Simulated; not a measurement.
# C₂H₅BBrInO: trial inputs and their diagnosis

Aim: try 3 inputs for C₂H₅BBrInO as typed, read how each ends, and find what has to change.

Method: the settings change from run to run; program: unnamed code, Gaussian basis.

### Step 1. The geometry

The structure was relaxed beforehand with PBE0-D4 in a triple-zeta def2 set. In takes a core potential in def2 sets; no spin-orbit term is included.

SMILES `B[O][In]([Br])[CH]=C`, 11 atoms, charge 0, spin multiplicity 1.

Atoms are counted from 1 here; the program's logs count them from 0.

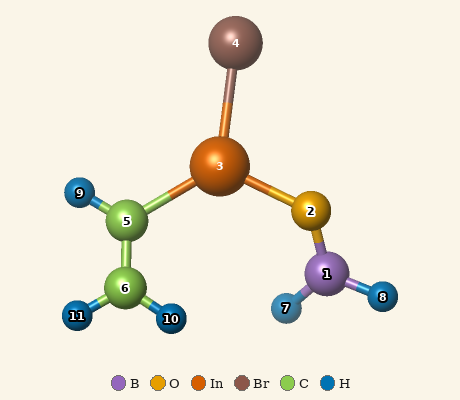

The geometry (boron purple, oxygen amber, indium orange, bromine brown, carbon green, hydrogen blue); atoms are numbered from 1 in the order of the file.

Geometry (Å):

```mol
C2H5BBrInO
  3D, bonds by distance, orders not assigned

 11 10  0  0  0  0  0  0  0  0999 V2000
   -1.5121   -1.1318    1.3705 B   0  0
   -1.2594   -1.5664    0.1333 O   0  0
   -0.3993   -0.4606   -1.3025 In  0  0
   -1.3372   -1.0795   -3.4818 Br  0  0
    1.1306    0.9341   -0.9047 C   0  0
    1.5620    1.1663    0.3300 C   0  0
   -1.2705    0.0134    1.7013 H   0  0
   -1.9899   -1.8948    2.1719 H   0  0
    1.5680    1.4673   -1.7438 H   0  0
    1.1533    0.6656    1.2020 H   0  0
    2.3546    1.8864    0.5238 H   0  0
  1  2  8  0
  2  3  8  0
  3  4  8  0
  3  5  8  0
  5  6  8  0
  1  7  8  0
  1  8  8  0
  5  9  8  0
  6 10  8  0
  6 11  8  0
M  END
```

### Step 2. Attempt 1

File in.yaml:

```yaml
crystal:
  periodic: [false, false, false]
  atoms:
    - {symbol: B, position_ang: [-1.463194, -1.237336, 1.481199]}
    - {symbol: O, position_ang: [-1.255321, -1.598567, 0.065812]}
    - {symbol: In, position_ang: [-0.499572, -0.461462, -1.083215]}
    - {symbol: Br, position_ang: [-1.332849, -1.006165, -3.538394]}
    - {symbol: C, position_ang: [1.337881, 0.954324, -0.935159]}
    - {symbol: C, position_ang: [1.589973, 1.156588, 0.385558]}
    - {symbol: H, position_ang: [-1.232602, 0.174988, 1.656523]}
    - {symbol: H, position_ang: [-2.190711, -1.889196, 2.005440]}
    - {symbol: H, position_ang: [1.625433, 1.552609, -1.800696]}
    - {symbol: H, position_ang: [1.217946, 0.779157, 1.416116]}
    - {symbol: H, position_ang: [2.502367, 1.813134, 0.661377]}
basis:
  gaussian: {orbitals: STO-3G, final_grid: {core_spheres: 20, valence_spheres: 16, degree: 47}}
hamiltonian: {xc: {name: BHLYP}, dispersion: d3bjatm}
relax: {f_tol: 0.0001, max_steps: 2}
output: {forces: true}
```

The run is started by

```console
$ dft run in.yaml --threads 4 --pin off --events-out ev --progress --plain --max-ram 10444MiB
```

The program printed:

```text
Functional definition: BHLYP
  name "BHLYP"
  cite "Becke, J. Chem. Phys. 98, 1372 (1993) doi:10.1063/1.464304"
  cite "Becke, Phys. Rev. A 38, 3098 (1988) doi:10.1103/PhysRevA.38.3098"
  cite "Lee, Yang & Parr, Phys. Rev. B 37, 785 (1988) doi:10.1103/PhysRevB.37.785"
  parameter a = 0.5
  exchange = (1 - a)*b88_x + a*exact_x
  correlation = lyp_c
935 factors; integrals over basis functions are off by at most 2.8e-5 eV
mean field evaluation 1: about -228792.1761 eV, gradient 2.5e1 eV
mean field evaluation 2: about -228791.6250 eV, gradient 3.6e1 eV
mean field evaluation 4: about -228794.9833 eV, gradient 1.1e0 eV
mean field evaluation 8: about -228794.9417 eV, gradient 3.8e-2 eV
mean field evaluation 16: about -228794.9417 eV, gradient 1.3e-5 eV
mean field -228794.94168503 eV, -8408.0590241435 hartree, gradient 1.3e-5 eV, S^2 0.000000; 0 other end points of the search recorded, 0 dependent functions left out
the calculation of the forces begins
reference -228794.94185701 eV, -8408.0590304636 hartree; 57, 57 occupied and 13, 13 virtual orbitals, 935 factors
relax step   1: F+E_penalty+E_count = -228795.35796791 eV  Δ(F+E_penalty+E_count) = +0.000e0 eV  max|allowed force component| = 7.654e0 eV/Å  Δτ_max = 0.0000 Å  (26 SCF iters, accepted)
these checks for a lower state are left out or cut short: starts, cluster_reference, orbital_swaps, neighbouring_geometries, increment
935 factors; integrals over basis functions are off by at most 2.5e-5 eV
mean field -228797.96406934 eV, -8408.1700947180 hartree, gradient 1.5e-5 eV, S^2 0.000000; 0 other end points of the search recorded, 0 dependent functions left out
the calculation of the forces begins
reference -228797.96423899 eV, -8408.1701009528 hartree; 57, 57 occupied and 13, 13 virtual orbitals, 935 factors
relax step   2: F+E_penalty+E_count = -228798.38143709 eV  Δ(F+E_penalty+E_count) = -3.023e0 eV  max|allowed force component| = 3.514e0 eV/Å  Δτ_max = 0.1944 Å  (33 SCF iters, accepted)
Error: geometry relaxation did not converge after 2 steps: max|allowed force component| = 3.51e0 eV/Å (threshold 1.0e-4). Raise `relax.max_steps` over both its present limit and 2, loosen `relax.f_tol`, or start from a geometry closer to equilibrium. Where this run's directory can be resumed (`checkpoint.write`), a resume goes on for up to `relax.max_steps` more
```

Wall time 4.1 s (4 threads of Intel Xeon at 2.80GHz, shared host); peak memory 0.27 GiB.

**Diagnosis.** It stopped unconverged. The relaxation is allowed too few steps for its threshold. The start was also shaken off the relaxed geometry, so there is far to go. To mend it, raise relax.max_steps.

### Step 3. Attempt 2

File in.yaml:

```yaml
crystal:
  periodic: [false, false, false]
  atoms:
    - {symbol: B, position_ang: [-1.512094, -1.131775, 1.370473]}
    - {symbol: O, position_ang: [-1.259368, -1.566393, 0.133269]}
    - {symbol: In, position_ang: [-0.399303, -0.460628, -1.302509]}
    - {symbol: Br, position_ang: [-1.337222, -1.079545, -3.481766]}
    - {symbol: C, position_ang: [1.130570, 0.934146, -0.904709]}
    - {symbol: C, position_ang: [1.561990, 1.166332, 0.330043]}
    - {symbol: H, position_ang: [-1.270483, 0.013396, 1.701334]}
    - {symbol: H, position_ang: [-1.989937, -1.894761, 2.171885]}
    - {symbol: H, position_ang: [1.567965, 1.467263, -1.743765]}
    - {symbol: H, position_ang: [1.153258, 0.665609, 1.201993]}
    - {symbol: H, position_ang: [2.354615, 1.886357, 0.523753]}
basis:
  gaussian: {orbitals: def2-mTZVP, final_grid: {core_spheres: 1, valence_spheres: 1, degree: 5}}
magnetization: {spin_polarized: true, initial_magnetization: 0}
hamiltonian: {xc: {name: r2SCAN}}
scf: {lower_state_search: light}
output: {forces: true}
```

Launched as before.

The program printed, cut to the lines that bear on the results:

```text
Functional definition: r2SCAN
  name "r2SCAN"
  cite "Furness, Kaplan, Ning, Perdew & Sun, J. Phys. Chem. Lett. 11, 8208 (2020) doi:10.1021/acs.jpclett.0c02405"
  cite "Furness, Kaplan, Ning, Perdew & Sun, J. Phys. Chem. Lett. 11, 9248 (2020) doi:10.1021/acs.jpclett.0c03077"
  parent r2scan
[...]
1644 factors; their error is unknown
[...]
mean field -80099.88438028 eV, -2943.6164573236 hartree, gradient 2.3e-5 eV, S^2 0.000000; 2 other end points of the search recorded, 0 dependent functions left out
[...]
reference -80099.88448479 eV, -2943.6164611643 hartree; 43, 43 occupied and 125, 125 virtual orbitals, 1644 factors
Total energy: -80099.88448479 eV, -2943.6164611643 hartree
Atom 0 at    -1.512094    -1.131775     1.370473 Å, force     1.784071    -5.294718   -11.639357 eV/Å
Atom 1 at    -1.259368    -1.566393     0.133269 Å, force    -1.885844    10.240655     3.250192 eV/Å
Atom 2 at    -0.399303    -0.460628    -1.302509 Å, force     2.652380    -0.672338     0.660258 eV/Å
Atom 3 at    -1.337222    -1.079545    -3.481766 Å, force     1.067623    -0.055938    10.264039 eV/Å
Atom 4 at     1.130570     0.934146    -0.904709 Å, force     2.917936     0.442145    15.082623 eV/Å
Atom 5 at     1.561990     1.166332     0.330043 Å, force    -2.366379    -0.464012   -11.256740 eV/Å
Atom 6 at    -1.270483     0.013396     1.701334 Å, force     0.218424    -1.398853    -0.836166 eV/Å
Atom 7 at    -1.989937    -1.894761     2.171885 Å, force     1.704533     1.596012    -2.394214 eV/Å
Atom 8 at     1.567965     1.467263    -1.743765 Å, force    -2.858822    -2.604518     4.707992 eV/Å
Atom 9 at     1.153258     0.665609     1.201993 Å, force     2.339914     2.818472    -5.672305 eV/Å
Atom 10 at     2.354615     1.886357     0.523753 Å, force    -5.573836    -4.606906    -2.166321 eV/Å
Dipole moment:     0.211620     0.188362    -0.068214 e Å
```

Wall time 4.6 s (4 threads of Intel Xeon at 2.80GHz, shared host); peak memory 0.47 GiB.

What is wrong: It ended without an error, which proves nothing about the input. The integration grid is far too coarse. Its energy carries the error of the grid. Fix: drop final_grid and take the default grid.

### Step 4. Attempt 3

File in.yaml:

```yaml
crystal:
  periodic: [false, false, false]
  atoms:
    - {symbol: B, position_ang: [-1.512094, -1.131775, 1.370473]}
    - {symbol: O, position_ang: [-1.259368, -1.566393, 0.133269]}
    - {symbol: In, position_ang: [-0.399303, -0.460628, -1.302509]}
    - {symbol: Br, position_ang: [-1.337222, -1.079545, -3.481766]}
    - {symbol: C, position_ang: [1.130570, 0.934146, -0.904709]}
    - {symbol: C, position_ang: [1.561990, 1.166332, 0.330043]}
    - {symbol: H, position_ang: [-1.270483, 0.013396, 1.701334]}
    - {symbol: H, position_ang: [-1.989937, -1.894761, 2.171885]}
    - {symbol: H, position_ang: [1.567965, 1.467263, -1.743765]}
    - {symbol: H, position_ang: [1.153258, 0.665609, 1.201993]}
    - {symbol: H, position_ang: [2.354615, 1.886357, 0.523753]}
basis:
  gaussian: {orbitals: STO-3G, final_grid: {core_spheres: 20, valence_spheres: 16, degree: 47}}
magnetization: {spin_polarized: true, initial_magnetization: 2}
hamiltonian: {xc: {name: wB97M-V}, dispersion: rvv10}
output: {forces: true}
```

Launched as before.

The program printed:

```text
Error: invalid value for `hamiltonian.dispersion`: this functional's text states its nonlocal part
```

Run time: 0.05 s. Hardware: 4 threads of Intel Xeon at 2.80GHz, shared host.

**Diagnosis.** The program refused the input. The dispersion term doesn't go with the functional. It also asks for charge 0 and multiplicity 3, another species or state than the molecule above. To mend it, leave the dispersion key out, since this functional holds its own nonlocal correlation, and set charge and spin to those of the species named.

### Step 5. Summary

```tsv
attempt	level	ended	cause	time
1	BHLYP/STO-3G	not converged	the relaxation is allowed too few steps for its threshold	4.1 s
2	r2SCAN/def2-mTZVP	converged	the integration grid is far too coarse	4.6 s
3	wB97M-V/STO-3G	refused	the dispersion term doesn't go with the functional	0.05 s
```

In words: 1 not converged, 1 converged, 1 refused. A refusal costs next to no computing time. The dangerous case is the input that converges on a wrong geometry, charge, spin, basis or grid: often only a look at the input shows it.
